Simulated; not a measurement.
A free Pb atom; electrons: [Xe] 4f14 5d10 6s2 6p2. Theory: scalar-relativistic Kohn-Sham, PBEsol, spin-unpolarised, spherical densities, finite nucleus (computed with the in-house radial solver).

```
Z 82
configuration [Hg] 6p2
relativity scalar-relativistic
functional pbe_sol,pbe_sol
spin unpolarised
nucleus finite rms 5.5012 fm
c 137.035999084
```

Launched within a batch that task.json describes:
```bash
python run_ks.py task.json out
```

Wanted: the screened charge −r V(r) of the Kohn-Sham potential.

Close to the nucleus it reaches 81.7, near the nuclear charge 82; inside the finite nucleus, left of the plot, it would fall to zero. It falls through 41, midway between the nuclear and the ionic charge, at r = 0.15 bohr, and stands at 0.13 at the end of the plot (r = 11 bohr); the net charge is 0. The exact potential would level off one unit above the net charge.

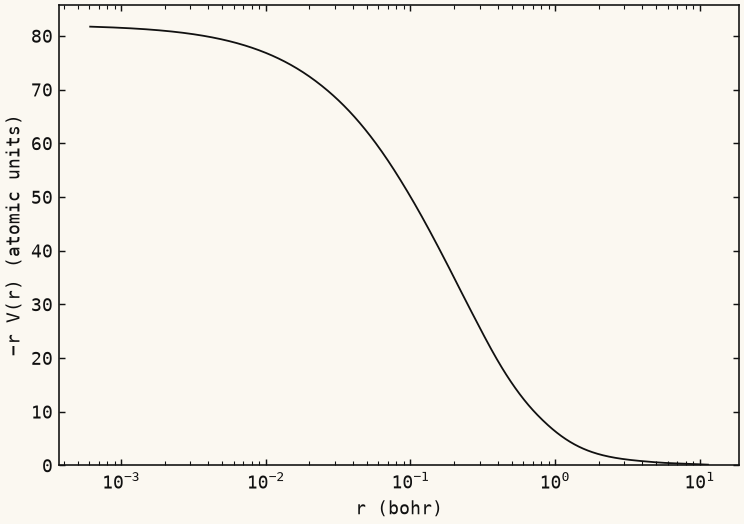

Time and hardware: the run behind this took 0.15 s (wall time) on one thread of Arm Neoverse V2. The host was shared, so the time is rough.
